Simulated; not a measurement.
# GaBGeH (doublet): one geometry, many settings

Aim: run GaBGeH (doublet) at one geometry under a spread of methods and options, and see what each costs and gives.

Computed with an electronic-structure code, Gaussian basis. Level: the settings change from run to run.

28 further runs of the same task are left out: 4 for a known fault of the program, 8 that didn't finish, 16 set aside as unsound or not needed. Runs told in other sessions of the task aren't counted.

## 1. What is computed

The geometry is a PBE0/def2-TZVP stationary point (not a proven minimum). No spin-orbit coupling is included. The filled d shell of Ge, Ga may be among the frozen orbitals whatever the setting's name suggests.

4 atoms, charge 0, spin multiplicity 2.

Atoms are counted from 1 here; the program's logs count them from 0.

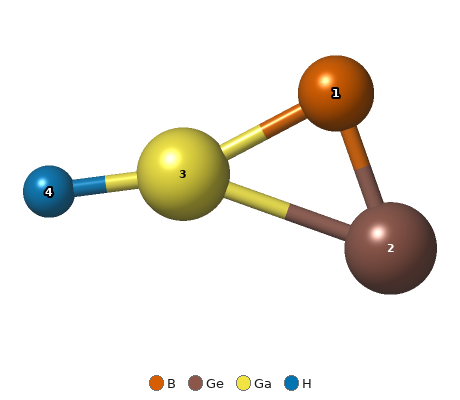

The geometry (boron orange, germanium brown, gallium yellow, hydrogen blue); atoms are numbered from 1 in the order of the file.

Coordinates:

```xyz
4
BGaGeH
B     0.0000   -1.3705    0.0970
Ge    0.0000    0.1309    1.2513
Ga    0.0000    0.0654   -1.2800
H     0.0000    0.7400   -2.6815
```

## 2. BCCD(T) on ROHF/cc-pVDZ

The input, in.yaml:

```yaml
crystal:
  periodic: [false, false, false]
  atoms:
    - {symbol: B, position_ang: [0.000000, -1.370482, 0.096984]}
    - {symbol: Ge, position_ang: [0.000000, 0.130907, 1.251342]}
    - {symbol: Ga, position_ang: [0.000000, 0.065420, -1.279968]}
    - {symbol: H, position_ang: [0.000000, 0.739999, -2.681488]}
basis:
  gaussian: {orbitals: cc-pVDZ}
magnetization: {spin_polarized: false, initial_magnetization: 1}
correlation: {method: bccd_t, electrons: outside_noble_gas, diis_vectors: 1}
```

Launch:

```bash
$ dft run in.yaml --threads 1 --pin off --events-out ev --progress --plain --max-ram 2393MiB
```

Standard output:

```text
Functional definition: HF
  name "HF"
  cite "Fock, Z. Phys. 61, 126 (1930) doi:10.1007/BF01340294"
  parent pbe
  exchange = exact_x
  correlation = 0
828 factors; integrals over basis functions are off by at most 6.5e-4 eV
mean field evaluation 1: about -109489.2815 eV, gradient 1.2e1 eV
mean field evaluation 2: about -109489.2873 eV, gradient 1.2e1 eV
mean field evaluation 4: about -109490.1067 eV, gradient 3.2e0 eV
mean field evaluation 8: about -109490.1935 eV, gradient 2.8e-1 eV
mean field evaluation 16: about -109490.0997 eV, gradient 3.2e0 eV
mean field evaluation 32: about -109490.2045 eV, gradient 7.9e-5 eV
mean field evaluation 64: about -109488.9251 eV, gradient 6.1e0 eV
mean field evaluation 96: about -109488.4201 eV, gradient 4.2e-1 eV
mean field evaluation 128: about -109487.7390 eV, gradient 5.8e-4 eV
mean field evaluation 160: about -109489.6639 eV, gradient 6.7e0 eV
mean field evaluation 192: about -109487.2906 eV, gradient 2.0e0 eV
mean field evaluation 224: about -109490.1820 eV, gradient 6.2e-1 eV
mean field evaluation 256: about -109487.4831 eV, gradient 7.3e0 eV
mean field evaluation 288: about -109486.6430 eV, gradient 3.4e-3 eV
mean field -109490.20446212 eV, -4023.6907988568 hartree, gradient 4.2e-6 eV, S^2 0.750000; 12 other end points of the search recorded, 0 dependent functions left out
mean field evaluation 320: about -109490.4526 eV, gradient 5.0e-1 eV
mean field evaluation 352: about -109490.3220 eV, gradient 1.0e0 eV
determinant -109490.20446212 eV, -4023.6907988568 hartree, with singles and doubles -109496.94444133 eV, -4023.9384885241 hartree
determinant -109489.93142442 eV, -4023.6807649065 hartree, with singles and doubles -109496.28235114 eV, -4023.9141571585 hartree
determinant -109488.42398108 eV, -4023.6253673854 hartree, with singles and doubles -109495.00716974 eV, -4023.8672951065 hartree
determinant -109487.73899329 eV, -4023.6001945484 hartree, with singles and doubles -109494.72699662 eV, -4023.8569989341 hartree
determinant -109487.41654460 eV, -4023.5883447778 hartree, with singles and doubles -109493.43301148 eV, -4023.8094458573 hartree
29 core orbitals not correlated: weight in the atoms' cores, before any rotation towards them, 0.997 or more for the frozen orbitals, at most 0.003 for the correlated occupied ones
reference -109490.20446212 eV, -4023.6907988568 hartree; 6, 5 occupied and 38, 39 virtual orbitals, 828 factors
second order -6.01846987 eV of doubles, -0.08811718 eV of singles
cycle   1  -6.71851374 eV  change    2.1e-2 eV  update   1.9e-2
cycle   2  -6.72794960 eV  change   -9.4e-3 eV  update   7.6e-3
cycle   3  -6.72655107 eV  change    1.4e-3 eV  update   5.2e-3
cycle   4  -6.72374476 eV  change    2.8e-3 eV  update   4.0e-3
cycle   5  -6.72400239 eV  change   -2.6e-4 eV  update   3.1e-3
cycle   6  -6.72285947 eV  change    1.1e-3 eV  update   2.3e-3
cycle   7  -6.72325879 eV  change   -4.0e-4 eV  update   1.9e-3
cycle   8  -6.72283968 eV  change    4.2e-4 eV  update   1.6e-3
cycle   9  -6.72307714 eV  change   -2.4e-4 eV  update   1.3e-3
cycle  10  -6.72252393 eV  change    5.5e-4 eV  update   9.8e-4
cycle  11  -6.72273236 eV  change   -2.1e-4 eV  update   8.1e-4
cycle  12  -6.72256399 eV  change    1.7e-4 eV  update   6.7e-4
cycle  13  -6.72263189 eV  change   -6.8e-5 eV  update   5.7e-4
cycle  14  -6.72238380 eV  change    2.5e-4 eV  update   4.3e-4
cycle  15  -6.72249778 eV  change   -1.1e-4 eV  update   3.5e-4
cycle  16  -6.72242306 eV  change    7.5e-5 eV  update   2.9e-4
cycle  17  -6.72244725 eV  change   -2.4e-5 eV  update   2.5e-4
cycle  18  -6.72234058 eV  change    1.1e-4 eV  update   2.0e-4
cycle  19  -6.72239783 eV  change   -5.7e-5 eV  update   1.5e-4
cycle  20  -6.72235988 eV  change    3.8e-5 eV  update   1.3e-4
cycle  21  -6.72237006 eV  change   -1.0e-5 eV  update   1.1e-4
cycle  22  -6.72232724 eV  change    4.3e-5 eV  update   9.0e-5
cycle  23  -6.72235343 eV  change   -2.6e-5 eV  update   7.0e-5
cycle  24  -6.72233299 eV  change    2.0e-5 eV  update   5.7e-5
cycle  25  -6.72233824 eV  change   -5.3e-6 eV  update   4.9e-5
cycle  26  -6.72232201 eV  change    1.6e-5 eV  update   4.1e-5
cycle  27  -6.72233317 eV  change   -1.1e-5 eV  update   3.3e-5
cycle  28  -6.72232220 eV  change    1.1e-5 eV  update   2.6e-5
cycle  29  -6.72232531 eV  change   -3.1e-6 eV  update   2.2e-5
cycle  30  -6.72231981 eV  change    5.5e-6 eV  update   1.9e-5
cycle  31  -6.72232371 eV  change   -3.9e-6 eV  update   1.5e-5
cycle  32  -6.72231815 eV  change    5.6e-6 eV  update   1.2e-5
perturbative correction -0.49425212 eV, -0.0181634303 hartree
Total energy: -109497.42103238 eV, -4023.9560029224 hartree
```

Run time: 52 s. Hardware: 1 thread of Arm Neoverse N1, shared host.

From the report: correlation -7.2166 eV; largest double amplitude 0.08.

## 3. CCSD on ROHF/cc-pVDZ

Changes to in.yaml since step 2:

```diff
@@ -10,2 +10,3 @@
 magnetization: {spin_polarized: false, initial_magnetization: 1}
-correlation: {method: bccd_t, electrons: outside_noble_gas, diis_vectors: 1}
+correlation: {method: ccsd, electrons: outside_noble_gas}
+output: {forces: true}
```

The command is unchanged.

Standard output:

```text
Functional definition: HF
  name "HF"
  cite "Fock, Z. Phys. 61, 126 (1930) doi:10.1007/BF01340294"
  parent pbe
  exchange = exact_x
  correlation = 0
828 factors; integrals over basis functions are off by at most 6.5e-4 eV
mean field evaluation 1: about -109489.2815 eV, gradient 1.2e1 eV
mean field evaluation 2: about -109489.2873 eV, gradient 1.2e1 eV
mean field evaluation 4: about -109490.1067 eV, gradient 3.2e0 eV
mean field evaluation 8: about -109490.1935 eV, gradient 2.8e-1 eV
mean field evaluation 16: about -109490.0997 eV, gradient 3.2e0 eV
mean field evaluation 32: about -109490.2045 eV, gradient 7.9e-5 eV
mean field evaluation 64: about -109488.9251 eV, gradient 6.1e0 eV
mean field evaluation 96: about -109488.4201 eV, gradient 4.2e-1 eV
mean field evaluation 128: about -109487.7390 eV, gradient 5.8e-4 eV
mean field evaluation 160: about -109489.6639 eV, gradient 6.7e0 eV
mean field evaluation 192: about -109487.2906 eV, gradient 2.0e0 eV
mean field evaluation 224: about -109490.1820 eV, gradient 6.2e-1 eV
mean field evaluation 256: about -109487.4831 eV, gradient 7.3e0 eV
mean field evaluation 288: about -109486.6430 eV, gradient 3.4e-3 eV
mean field -109490.20446212 eV, -4023.6907988568 hartree, gradient 4.2e-6 eV, S^2 0.750000; 12 other end points of the search recorded, 0 dependent functions left out
mean field evaluation 320: about -109490.4526 eV, gradient 5.0e-1 eV
mean field evaluation 352: about -109490.3220 eV, gradient 1.0e0 eV
determinant -109490.20446212 eV, -4023.6907988568 hartree, with singles and doubles -109496.94444133 eV, -4023.9384885241 hartree
determinant -109489.93142442 eV, -4023.6807649065 hartree, with singles and doubles -109496.28235114 eV, -4023.9141571585 hartree
determinant -109488.42398108 eV, -4023.6253673854 hartree, with singles and doubles -109495.00716974 eV, -4023.8672951065 hartree
determinant -109487.73899329 eV, -4023.6001945484 hartree, with singles and doubles -109494.72699662 eV, -4023.8569989341 hartree
determinant -109487.41654460 eV, -4023.5883447778 hartree, with singles and doubles -109493.43301148 eV, -4023.8094458573 hartree
29 core orbitals not correlated: weight in the atoms' cores, before any rotation towards them, 0.997 or more for the frozen orbitals, at most 0.003 for the correlated occupied ones
reference -109490.20446212 eV, -4023.6907988568 hartree; 6, 5 occupied and 38, 39 virtual orbitals, 828 factors
second order -6.01846987 eV of doubles, -0.08811718 eV of singles
cycle   1  -6.73906294 eV  change    9.2e-4 eV  update   4.7e-3
cycle   2  -6.74158205 eV  change   -2.5e-3 eV  update   3.7e-3
cycle   3  -6.73984166 eV  change    1.7e-3 eV  update   2.0e-3
cycle   4  -6.74171564 eV  change   -1.9e-3 eV  update   9.8e-4
cycle   5  -6.74294626 eV  change   -1.2e-3 eV  update   2.5e-4
cycle   6  -6.74309195 eV  change   -1.5e-4 eV  update   9.0e-5
cycle   7  -6.74303317 eV  change    5.9e-5 eV  update   4.6e-5
cycle   8  -6.74303726 eV  change   -4.1e-6 eV  update   1.6e-5
cycle   9  -6.74303549 eV  change    1.8e-6 eV  update   9.3e-6
cycle  10  -6.74304157 eV  change   -6.1e-6 eV  update   4.8e-6
cycle  11  -6.74304025 eV  change    1.3e-6 eV  update   2.6e-6
cycle  12  -6.74303916 eV  change    1.1e-6 eV  update   1.2e-6
cycle  13  -6.74303861 eV  change    5.5e-7 eV  update   5.7e-7
cycle  14  -6.74303892 eV  change   -3.1e-7 eV  update   2.8e-7
cycle  15  -6.74303895 eV  change   -2.9e-8 eV  update   1.6e-7
the calculation of the forces begins
Total energy: -109496.94750107 eV, -4023.9386009675 hartree
Atom 0 at     0.000000    -1.370482     0.096984 Å, force     0.000000    -0.943505    -0.044449 eV/Å
Atom 1 at     0.000000     0.130907     1.251342 Å, force     0.000000     0.561549     0.723379 eV/Å
Atom 2 at     0.000000     0.065420    -1.279968 Å, force     0.000000     0.267681    -0.457962 eV/Å
Atom 3 at     0.000000     0.739999    -2.681488 Å, force     0.000000     0.114275    -0.220969 eV/Å
Dipole moment:    -0.000000     0.273491    -0.234117 e Å
```

Wall time 59 s (1 thread of Arm Neoverse N1, shared host).

From the report: correlation -6.7430 eV; T1 0.044; largest double amplitude 0.08.

## 4. HF (ROHF)/cc-pVDZ

Changes to in.yaml since step 3:

```diff
@@ -10,3 +10,3 @@
 magnetization: {spin_polarized: false, initial_magnetization: 1}
-correlation: {method: ccsd, electrons: outside_noble_gas}
-output: {forces: true}
+hamiltonian: {xc: hf}
+output: {orbitals: {seedname: orbitals}}
```

Same command.

Standard output:

```text
Functional definition: HF
  name "HF"
  cite "Fock, Z. Phys. 61, 126 (1930) doi:10.1007/BF01340294"
  parent pbe
  exchange = exact_x
  correlation = 0
828 factors; integrals over basis functions are off by at most 6.5e-4 eV
mean field evaluation 1: about -109489.2815 eV, gradient 1.2e1 eV
mean field evaluation 2: about -109489.2873 eV, gradient 1.2e1 eV
mean field evaluation 4: about -109490.1067 eV, gradient 3.2e0 eV
mean field evaluation 8: about -109490.1935 eV, gradient 2.8e-1 eV
mean field evaluation 16: about -109489.9616 eV, gradient 2.7e0 eV
mean field evaluation 32: about -109489.9390 eV, gradient 2.3e-1 eV
mean field evaluation 64: about -109489.6328 eV, gradient 3.3e0 eV
mean field evaluation 96: about -109490.1867 eV, gradient 2.8e-1 eV
mean field -109490.20446212 eV, -4023.6907988568 hartree, gradient 1.5e-5 eV, S^2 0.750000; 4 other end points of the search recorded, 0 dependent functions left out
reference -109490.20446212 eV, -4023.6907988568 hartree; 35, 34 occupied and 38, 39 virtual orbitals, 828 factors
Total energy: -109490.20446212 eV, -4023.6907988568 hartree
```

Wall time 12 s (1 thread of Arm Neoverse N1, shared host).

## 5. MP2 on UHF/STO-3G

Changes to in.yaml since step 4:

```diff
@@ -8,5 +8,6 @@
 basis:
-  gaussian: {orbitals: cc-pVDZ}
-magnetization: {spin_polarized: false, initial_magnetization: 1}
-hamiltonian: {xc: hf}
-output: {orbitals: {seedname: orbitals}}
+  gaussian: {orbitals: STO-3G}
+magnetization: {spin_polarized: true, initial_magnetization: 1}
+correlation: {method: mp2, electrons: valence}
+scf: {lower_state_search: off}
+output: {forces: true}
```

Launched as before.

Standard output:

```text
Functional definition: HF
  name "HF"
  cite "Fock, Z. Phys. 61, 126 (1930) doi:10.1007/BF01340294"
  parent pbe
  exchange = exact_x
  correlation = 0
these checks for a lower state are left out or cut short: starts, cluster_reference, orbital_swaps, neighbouring_geometries, increment
434 factors; integrals over basis functions are off by at most 8.8e-5 eV
mean field evaluation 1: about -108229.6970 eV, gradient 9.4e0 eV
mean field evaluation 2: about -108229.7119 eV, gradient 9.4e0 eV
mean field evaluation 4: about -108230.8985 eV, gradient 2.5e0 eV
mean field evaluation 8: about -108231.0724 eV, gradient 3.7e-1 eV
mean field evaluation 16: about -108234.0095 eV, gradient 8.1e0 eV
mean field evaluation 32: about -108234.9884 eV, gradient 1.9e-2 eV
mean field -108234.99062309 eV, -3977.5625410869 hartree, gradient 2.3e-6 eV, S^2 1.724407; 1 other end points of the search recorded, 0 dependent functions left out
19 core orbitals not correlated: weight in the atoms' cores, before any rotation towards them, 0.999 or more for the frozen orbitals, at most 0.001 for the correlated occupied ones
reference -108234.99062309 eV, -3977.5625410869 hartree; 16, 15 occupied and 7, 8 virtual orbitals, 434 factors
second order -2.81994781 eV of doubles, -0.00000000 eV of singles
the calculation of the forces begins
Total energy: -108237.81057089 eV, -3977.6661722573 hartree
Atom 0 at     0.000000    -1.370482     0.096984 Å, force    -0.000000     4.242204    -3.086071 eV/Å
Atom 1 at     0.000000     0.130907     1.251342 Å, force     0.000000    -0.575401    -0.853071 eV/Å
Atom 2 at     0.000000     0.065420    -1.279968 Å, force    -0.000000    -3.305005     3.173470 eV/Å
Atom 3 at     0.000000     0.739999    -2.681488 Å, force     0.000000    -0.361798     0.765672 eV/Å
Dipole moment:     0.000000    -0.176198     0.072543 e Å
Checks for a lower state left out: starts, cluster_reference, orbital_swaps, neighbouring_geometries, increment
```

It took 7.5 s on 1 thread of Arm Neoverse N1, shared host.

From the report: ⟨S²⟩ of the determinant 1.724 (pure doublet: 0.75). The determinant of MP2 (⟨S²⟩ 1.72) is far from a pure spin state, so its energy mixes those of several spin states; that is harmless only where they are near-degenerate.

[end of part 1 of 2]
